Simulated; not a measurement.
# TiAl: a line through a two-coordinate scan

One line of a two-coordinate grid on TiAl (P4/mmm, No. 123; 2 atoms in the cell): normal strain along y is varied, at amplitude of mode 5 (262 cm⁻¹) = 0.000 Å.

Program: an electronic-structure code. Level of theory: DFT PBE, scalar-relativistic, plane waves, PAW. These are calculated values, not measurements.

6 further runs of the same task are left out: 6 set aside as unsound or not needed.

### Step 1. Starting point

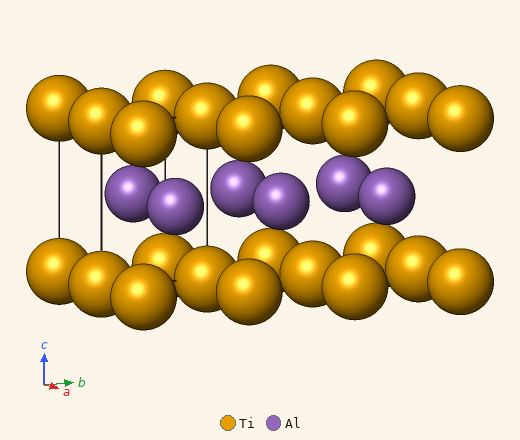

Start, viewed slightly off an axis; titanium amber, aluminium purple. 2×3×1 cells are drawn. Atoms on the faces are drawn again on the opposite ones.

Structure file:

```cif
data_structure
_symmetry_space_group_name_H-M 'P4/mmm'
_symmetry_Int_Tables_number 123
_cell_length_a 2.8220
_cell_length_b 2.8220
_cell_length_c 4.0768
_cell_angle_alpha 90.000
_cell_angle_beta 90.000
_cell_angle_gamma 90.000
_cell_volume 32.47
loop_
_atom_site_label
_atom_site_type_symbol
_atom_site_symmetry_multiplicity
_atom_site_Wyckoff_symbol
_atom_site_fract_x
_atom_site_fract_y
_atom_site_fract_z
_atom_site_occupancy
Ti1 Ti 1 a 0.00000 0.00000 0.00000 1
Al1 Al 1 d 0.50000 0.50000 0.50000 1
```

It is the result of an earlier relaxation at this level (volume 16.23 Å³/atom; gap on the mesh: none (metal)).

### Step 2. The scan

The energy is mapped over a normal mode and a strain (zone-centre modes of the cell shown) (x along [1 0 0], y along [0 1 0], z along [0 0 1] of the conventional cell).

The axes are (1) amplitude of mode 5 (262 cm⁻¹), largest displacement in the unstrained cell: 11 values from −0.168 Å; (2) normal strain along y: 7 values from −7.00 %.

Nothing else is relaxed (the pattern is fixed in fractional coordinates). Energies count from the relaxed high-symmetry cell. Points are written as (first, second).

The modes come from a phonon run on the reference cell, made beforehand.

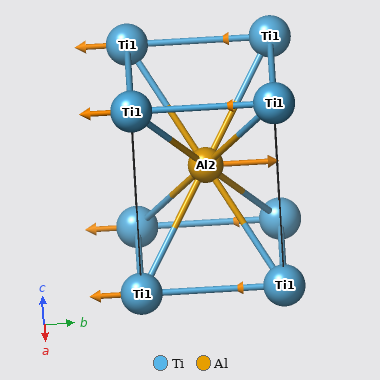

The reference structure; orange arrows give the pattern of the mode.

Displacement patterns for an amplitude of 1 (Å):

```tsv
atom	x1	y1	z1
Ti1	0.000	-0.564	0.000
Al2	0.000	1.000	0.000
```

### Step 3. The run at (0.000 Å, −7.00 %)

The input, input.yaml:

```yaml
crystal:
  lattice:
    - [2.8220029273, 0.0, 0.0]
    - [0.0, 2.6244627224, 0.0]
    - [0.0, 0.0, 4.07684145]
  atoms:
    - { symbol: Ti, position: [0.0, 0.0, 0.0] }
    - { symbol: Al, position: [0.5, 0.5, 0.5] }
basis:
  ecutwfc: 520.0
kpoints:
  mp_grid: { grid: [16, 16, 12] }
hamiltonian:
  xc: pbe
scf:
  occupations: { method: gaussian, width: 0.15 }
output:
  forces: true
  stress: true
  eigenvalues: true
```

On the command line:

```
$ dft run input.yaml --threads 1 --pin off --max-ram 2048MiB --backend cpu --events-out ev --progress --plain --runs-dir out
```

What it wrote, cut to the lines that bear on the results:

```text
Warning: RAYON_NUM_THREADS=1 ignored (pool sized by the plan → 1); use --threads N
[...]
Pseudopotentials: kind: paw
Pseudopotential: Ti, paw, valence charge 12, recommended cutoff 420 eV (normal), Ti.paw
Pseudopotential: Al, paw, valence charge 3, recommended cutoff 420 eV (normal), Al.paw
Functional definition: PBE
[...]
Crystal: 2 atoms, lattice volume = 30.194 Å³
Basis set: ecut = 520 eV, 817 PW (Γ), exchange–correlation on 48×40×64 points (8 copies of the dense FFT grid, shifted against one another)
Bands: 12, of which v1, the nominal top of the filled ones, is band 8 counted from 1 (7 counted from 0)
Symmetry: 8 space group operations
Space group: Pmmm (ITA 47), of the structure as read, at distance tolerance 3.1e-5 Å
k-points: 567 of 3072
[...]
SCF iter   1: F=—  HF=-3037.876065 eV  |F-HF|=—  |Δ(HF+E_count)|=         —  Δρ=4.97e-3  dr2=6.69e-3  ethr=1.77e-3  ⟨swp⟩=4.9  Hψ=33959  notcnv=0
[...]
SCF iter   6: F=-3037.874712 eV  HF=-3037.874712 eV  |F-HF|=7.65e-10  |Δ(HF+E_count)|=   2.12e-8  Δρ=3.44e-6  dr2=1.40e-9  ethr=4.88e-10  ⟨swp⟩=2.2  Hψ=22720  notcnv=0
[...]
SCF converged after 6 iterations
Free energy (F): -3037.874712 eV
[...]
E sigma→0 (E₀):  -3037.865123 eV
Entropy (-TS):   -0.019178 eV (-9.589 meV/atom)
Fermi energy:    11.994868 eV
[...]
--- Forces (eV/Å), atoms counted from 1 ---
  atom   1  Ti     0.00000000     0.00000000     0.00000000
  atom   2  Al     0.00000000     0.00000000     0.00000000
[...]
--- Stress (GPa, compression-positive) ---
        4.711633       0.000000       0.000000
        0.000000      17.892402       0.000000
        0.000000       0.000000       6.853396
  P = ⅓ Tr σ = 9.8191 GPa (98.191 kbar)
--- Band table (eV; the first three rows and the last of 567) ---
  k-point 0: bands = ["-44.4777", "-20.8783", "-20.4863", "-20.2097", "2.5445", "9.8470", "10.9646", "11.2581", "14.0633", "14.7614", "15.7304", "18.1746"]
[...]
```

Run time: 4.6 s. Hardware: 1 thread of AMD EPYC 9R45 (Zen 5), shared host; peak memory 0.59 GiB.

That is 118 meV from the zero.

### Step 4. The run at (0.000 Å, −4.67 %)

input.yaml, as its differences from that of step 3:

```diff
@@ -3,3 +3,3 @@
     - [2.8220029273, 0.0, 0.0]
-    - [0.0, 2.6244627224, 0.0]
+    - [0.0, 2.6902153906, 0.0]
     - [0.0, 0.0, 4.07684145]
```

On the command line:

```
$ dft run input.yaml --threads 1 --pin off --max-ram 2048MiB --backend cpu --events-out ev --progress --plain --runs-dir out
```

What it wrote, cut to the lines that bear on the results:

```text
[...]
SCF converged after 6 iterations
Free energy (F): -3037.942474 eV
[...]
E sigma→0 (E₀):  -3037.932450 eV
Entropy (-TS):   -0.020047 eV (-10.023 meV/atom)
Fermi energy:    11.626038 eV
[...]
--- Forces (eV/Å), atoms counted from 1 ---
  atom   1  Ti     0.00000000     0.00000000     0.00000000
  atom   2  Al     0.00000000     0.00000000     0.00000000
[...]
--- Stress (GPa, compression-positive) ---
        3.102702       0.000000       0.000000
        0.000000      11.004099       0.000000
        0.000000       0.000000       4.253515
  P = ⅓ Tr σ = 6.1201 GPa (61.201 kbar)
--- Band table (eV; the first three rows and the last of 567) ---
  k-point 0: bands = ["-44.8787", "-21.2824", "-20.8743", "-20.6987", "2.3332", "9.5838", "10.6789", "11.0214", "13.7398", "14.1839", "15.2142", "17.8156"]
[...]
```

Run time: 4.4 s. Hardware: 1 thread of AMD EPYC 9R45 (Zen 5), shared host; peak memory 0.6 GiB.

Energy on the map's scale: 50 meV.

### Step 5. Grid point (0.000 Å, −2.33 %)

input.yaml, as its differences from that of step 4:

```diff
@@ -3,3 +3,3 @@
     - [2.8220029273, 0.0, 0.0]
-    - [0.0, 2.6902153906, 0.0]
+    - [0.0, 2.7562502591, 0.0]
     - [0.0, 0.0, 4.07684145]
```

On the command line:

```
$ dft run input.yaml --threads 1 --pin off --max-ram 2048MiB --backend cpu --events-out ev --progress --plain --runs-dir out
```

What it wrote, cut to the lines that bear on the results:

```text
Warning: RAYON_NUM_THREADS=1 ignored (pool sized by the plan → 1); use --threads N
[...]
[... 4 set-up lines as earlier in the session ...]
[...]
Crystal: 2 atoms, lattice volume = 31.710 Å³
Basis set: ecut = 520 eV, 847 PW (Γ), exchange–correlation on 48×48×64 points (8 copies of the dense FFT grid, shifted against one another)
Bands: 12, of which v1, the nominal top of the filled ones, is band 8 counted from 1 (7 counted from 0)
[... 1 set-up line as earlier in the session ...]
Space group: Pmmm (ITA 47), of the structure as read, at distance tolerance 3.2e-5 Å
k-points: 567 of 3072
[...]
SCF iter   1: F=—  HF=-3037.980862 eV  |F-HF|=—  |Δ(HF+E_count)|=         —  Δρ=3.80e-3  dr2=3.67e-3  ethr=1.77e-3  ⟨swp⟩=4.9  Hψ=33859  notcnv=0
[...]
SCF iter   6: F=-3037.980339 eV  HF=-3037.980339 eV  |F-HF|=1.76e-10  |Δ(HF+E_count)|=  7.22e-10  Δρ=2.42e-6  dr2=8.55e-10  ethr=2.93e-10  ⟨swp⟩=2.2  Hψ=24171  notcnv=0
[...]
SCF converged after 6 iterations
Free energy (F): -3037.980339 eV
[...]
E sigma→0 (E₀):  -3037.970162 eV
Entropy (-TS):   -0.020353 eV (-10.177 meV/atom)
Fermi energy:    11.284405 eV
[...]
--- Forces (eV/Å), atoms counted from 1 ---
  atom   1  Ti    -0.00000000     0.00000000     0.00000000
  atom   2  Al     0.00000000     0.00000000     0.00000000
[...]
--- Stress (GPa, compression-positive) ---
        1.521118       0.000000       0.000000
        0.000000       5.115481       0.000000
        0.000000       0.000000       1.942824
  P = ⅓ Tr σ = 2.8598 GPa (28.598 kbar)
--- Band table (eV; the first three rows and the last of 567) ---
  k-point 0: bands = ["-45.2642", "-21.6677", "-21.2440", "-21.1611", "2.1306", "9.3350", "10.3979", "10.7954", "13.4293", "13.6403", "14.7294", "17.4581"]
[...]
```

Wall time 5.1 s (1 thread of AMD EPYC 9R45 (Zen 5), shared host); peak memory 0.6 GiB.

On the map this point reads 12 meV.

### Step 6. Grid point (0.000 Å, 2.33 %)

input.yaml, as its differences from that of step 5:

```diff
@@ -3,3 +3,3 @@
     - [2.8220029273, 0.0, 0.0]
-    - [0.0, 2.7562502591, 0.0]
+    - [0.0, 2.8877555955, 0.0]
     - [0.0, 0.0, 4.07684145]
```

On the command line:

```
$ dft run input.yaml --threads 1 --pin off --max-ram 2048MiB --backend cpu --events-out ev --progress --plain --runs-dir out
```

What it wrote, cut to the lines that bear on the results:

```text
[...]
SCF converged after 6 iterations
Free energy (F): -3037.982339 eV
[...]
E sigma→0 (E₀):  -3037.971978 eV
Entropy (-TS):   -0.020721 eV (-10.361 meV/atom)
Fermi energy:    10.682268 eV
[...]
--- Forces (eV/Å), atoms counted from 1 ---
  atom   1  Ti     0.00000000     0.00000000     0.00000000
  atom   2  Al     0.00000000     0.00000000     0.00000000
[...]
--- Stress (GPa, compression-positive) ---
       -1.235801       0.000000       0.000000
        0.000000      -4.179810       0.000000
        0.000000       0.000000      -1.944471
  P = ⅓ Tr σ = -2.4534 GPa (-24.534 kbar)
--- Band table (eV; the first three rows and the last of 567) ---
  k-point 0: bands = ["-45.9813", "-22.3751", "-22.0024", "-21.9288", "1.7536", "8.8794", "9.8556", "10.3770", "12.6586", "12.8497", "13.8516", "16.7540"]
[...]
```

Wall time 4.2 s (1 thread of AMD EPYC 9R45 (Zen 5), shared host); peak memory 0.61 GiB.

That is 10 meV from the zero.

### Step 7. Grid point (0.000 Å, 4.67 %)

input.yaml, as its differences from that of step 6:

```diff
@@ -3,3 +3,3 @@
     - [2.8220029273, 0.0, 0.0]
-    - [0.0, 2.8877555955, 0.0]
+    - [0.0, 2.953790464, 0.0]
     - [0.0, 0.0, 4.07684145]
```

On the command line:

```
$ dft run input.yaml --threads 1 --pin off --max-ram 2048MiB --backend cpu --events-out ev --progress --plain --runs-dir out
```

What it wrote, cut to the lines that bear on the results:

```text
Warning: RAYON_NUM_THREADS=1 ignored (pool sized by the plan → 1); use --threads N
[...]
[... 4 set-up lines as earlier in the session ...]
[...]
Crystal: 2 atoms, lattice volume = 33.983 Å³
Basis set: ecut = 520 eV, 923 PW (Γ), exchange–correlation on 48×48×64 points (8 copies of the dense FFT grid, shifted against one another)
Bands: 12, of which v1, the nominal top of the filled ones, is band 8 counted from 1 (7 counted from 0)
[... 2 set-up lines as earlier in the session ...]
k-points: 567 of 3072
[...]
SCF iter   1: F=—  HF=-3037.953851 eV  |F-HF|=—  |Δ(HF+E_count)|=         —  Δρ=3.17e-3  dr2=2.28e-3  ethr=1.77e-3  ⟨swp⟩=5.0  Hψ=33883  notcnv=0
[...]
SCF iter   6: F=-3037.953775 eV  HF=-3037.953775 eV  |F-HF|=1.49e-10  |Δ(HF+E_count)|=   1.91e-8  Δρ=2.35e-6  dr2=1.11e-9  ethr=1.33e-10  ⟨swp⟩=1.3  Hψ=20886  notcnv=0
[...]
SCF converged after 6 iterations
Free energy (F): -3037.953775 eV
[...]
E sigma→0 (E₀):  -3037.943260 eV
Entropy (-TS):   -0.021029 eV (-10.514 meV/atom)
Fermi energy:    10.410778 eV
[...]
--- Forces (eV/Å), atoms counted from 1 ---
  atom   1  Ti     0.00000000     0.00000000     0.00000000
  atom   2  Al    -0.00000000     0.00000000     0.00000000
[...]
--- Stress (GPa, compression-positive) ---
       -2.460516       0.000000      -0.000000
        0.000000      -7.753440      -0.000000
       -0.000000      -0.000000      -3.617593
  P = ⅓ Tr σ = -4.6105 GPa (-46.105 kbar)
--- Band table (eV; the first three rows and the last of 567) ---
  k-point 0: bands = ["-46.3190", "-22.7042", "-22.3904", "-22.2521", "1.5767", "8.6674", "9.5904", "10.1815", "12.2104", "12.5747", "13.4477", "16.4027"]
[...]
```

Wall time 4.8 s (1 thread of AMD EPYC 9R45 (Zen 5), shared host); peak memory 0.62 GiB.

That is 39 meV from the zero.

### Step 8. Grid point (0.000 Å, 7.00 %)

input.yaml, as its differences from that of step 7:

```diff
@@ -3,3 +3,3 @@
     - [2.8220029273, 0.0, 0.0]
-    - [0.0, 2.953790464, 0.0]
+    - [0.0, 3.0195431322, 0.0]
     - [0.0, 0.0, 4.07684145]
```

On the command line:

```
$ dft run input.yaml --threads 1 --pin off --max-ram 2048MiB --backend cpu --events-out ev --progress --plain --runs-dir out
```

What it wrote, cut to the lines that bear on the results:

```text
Warning: RAYON_NUM_THREADS=1 ignored (pool sized by the plan → 1); use --threads N
[...]
[... 4 set-up lines as earlier in the session ...]
[...]
Crystal: 2 atoms, lattice volume = 34.739 Å³
Basis set: ecut = 520 eV, 947 PW (Γ), exchange–correlation on 48×48×64 points (8 copies of the dense FFT grid, shifted against one another)
Bands: 12, of which v1, the nominal top of the filled ones, is band 8 counted from 1 (7 counted from 0)
[... 1 set-up line as earlier in the session ...]
Space group: Pmmm (ITA 47), of the structure as read, at distance tolerance 3.3e-5 Å
k-points: 567 of 3072
[...]
SCF iter   1: F=—  HF=-3037.910221 eV  |F-HF|=—  |Δ(HF+E_count)|=         —  Δρ=3.23e-3  dr2=2.09e-3  ethr=1.77e-3  ⟨swp⟩=5.0  Hψ=33924  notcnv=0
[...]
the search or the solves at the SCF's close seem to have found levels that the self-consistency loop had missed (the run counts 1). By its estimate they hold under 1e-12 electrons; where the run keeps them, the occupations were computed again with them
[...]
SCF converged after 6 iterations
Free energy (F): -3037.910134 eV
[...]
E sigma→0 (E₀):  -3037.899267 eV
Entropy (-TS):   -0.021735 eV (-10.868 meV/atom)
Fermi energy:    10.153530 eV
[...]
--- Forces (eV/Å), atoms counted from 1 ---
  atom   1  Ti     0.00000000     0.00000000     0.00000000
  atom   2  Al    -0.00000000     0.00000000     0.00000000
[...]
--- Stress (GPa, compression-positive) ---
       -3.614921       0.000000       0.000000
        0.000000     -10.613229       0.000000
        0.000000       0.000000      -5.182907
  P = ⅓ Tr σ = -6.4704 GPa (-64.704 kbar)
--- Band table (eV; the first three rows and the last of 567) ---
  k-point 0: bands = ["-46.6422", "-23.0169", "-22.7572", "-22.5629", "1.4084", "8.4656", "9.3302", "9.9957", "11.7900", "12.3097", "13.0664", "16.0532"]
[...]
```

It took 5.8 s on 1 thread of AMD EPYC 9R45 (Zen 5), shared host; peak memory 0.64 GiB.

That is 82 meV from the zero.

### Step 9. Changed: occupations.method fermi_dirac, occupations.width 0.001

input.yaml, as its differences from that of step 8:

```diff
@@ -15,6 +15,6 @@
 scf:
-  occupations: { method: gaussian, width: 0.15 }
+  occupations: { method: fermi_dirac, width: 0.001 }
 output:
   forces: true
+  eigenvalues: true
   stress: true
-  eigenvalues: true
```

On the command line:

```
$ dft run input.yaml --threads 1 --pin off --max-ram 2048MiB --backend cpu --events-out ev --progress --plain --runs-dir out
```

What it wrote, cut to the lines that bear on the results:

```text
Warning: RAYON_NUM_THREADS=1 ignored (pool sized by the plan → 1); use --threads N
[...]
[... 4 set-up lines as earlier in the session ...]
[...]
Crystal: 2 atoms, lattice volume = 34.739 Å³
Basis set: ecut = 520 eV, 947 PW (Γ), exchange–correlation on 48×48×64 points (8 copies of the dense FFT grid, shifted against one another)
Bands: 12, of which v1, the nominal top of the filled ones, is band 8 counted from 1 (7 counted from 0)
[... 2 set-up lines as earlier in the session ...]
k-points: 567 of 3072
[...]
SCF iter   1: F=—  HF=-3037.899561 eV  |F-HF|=—  |Δ(HF+E_count)|=         —  Δρ=3.12e-3  dr2=1.74e-3  ethr=1.77e-3  ⟨swp⟩=5.3  Hψ=35005  notcnv=0
[...]
the search or the solves at the SCF's close seem to have found levels that the self-consistency loop had missed (the run counts 1). By its estimate they hold under 1e-12 electrons; where the run keeps them, the occupations were computed again with them
[...]
SCF converged after 6 iterations
Free energy (F): -3037.899616 eV
[...]
E sigma→0 (E₀):  -3037.899615 eV
Entropy (-TS):   -0.000003 eV (-0.001 meV/atom)
Fermi energy:    10.151909 eV
[...]
--- Forces (eV/Å), atoms counted from 1 ---
  atom   1  Ti     0.00000000     0.00000000     0.00000000
  atom   2  Al    -0.00000000     0.00000000     0.00000000
[...]
--- Stress (GPa, compression-positive) ---
       -3.776208       0.000000       0.000000
        0.000000     -10.774919       0.000000
        0.000000       0.000000      -5.062789
  P = ⅓ Tr σ = -6.5380 GPa (-65.380 kbar)
--- Band table (eV; the first three rows and the last of 567) ---
  k-point 0: bands = ["-46.6447", "-23.0165", "-22.7600", "-22.5679", "1.4089", "8.4648", "9.3267", "9.9960", "11.7896", "12.3079", "13.0624", "16.0529"]
[...]
```

Run time: 6.6 s. Hardware: 1 thread of AMD EPYC 9R45 (Zen 5), shared host; peak memory 0.62 GiB.

```tsv
run	ending	energy change	pressure (GPa)	gap (eV)	force (eV/Å)	cycles	time
step 8	converged	0	-6.5	0.00	0.00	6	5.8 s
variant	converged	-0.2 meV/atom (σ→0)	-6.5	0.00	0.00	6	6.6 s
```

Changing the smearing hardly moves the energy: -0.2 meV/atom.

### Step 10. What came out

```
normal strain along y (%)  step  energy (meV)  slope (meV per %)  pressure (GPa)
                    −7.00     3           118              −36.3             9.8
                    −4.67     4            50              −22.3             6.1
                    −2.33     5            12              −10.4             2.9
                     0.00     –             0               −0.2             0.0
                     2.33     6            10                8.5            −2.5
                     4.67     7            39               15.7            −4.6
                     7.00     8            82               21.5            −6.5
```

Energies count from the relaxed high-symmetry cell. Rows without a step come from runs not printed here or follow by symmetry. Slopes come from the forces (and the stress, where the cell changes), not from differences of energies.

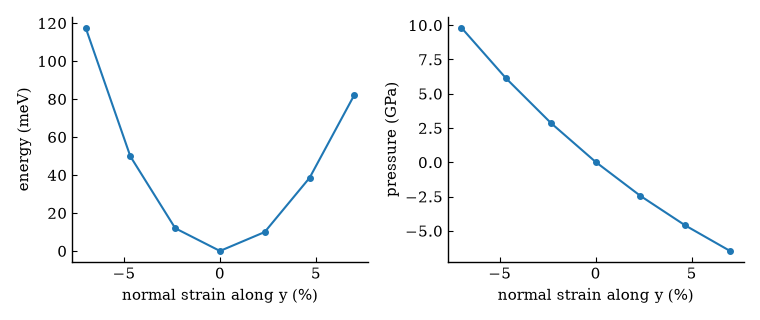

Energy and pressure along the line.

```tsv
run	outcome
step 9, run with occupations.method fermi_dirac, occupations.width 0.001 (against step 8)	-0.2 meV/atom
```

Along the line the energy is lowest at 0.00 %, 0 meV from the zero. Energies and slopes round the minimum, fitted together, put the minimum at 0.047 %, with a curvature of about 4 meV per %². The well is lopsided: two grid steps out, the energy rises by 50 meV towards smaller values and 39 meV towards larger ones. The highest point computed, at −7.00 %, lies 118 meV above the lowest. This is one cut through a surface in two coordinates; it holds the lowest point sampled, which need not be a minimum.
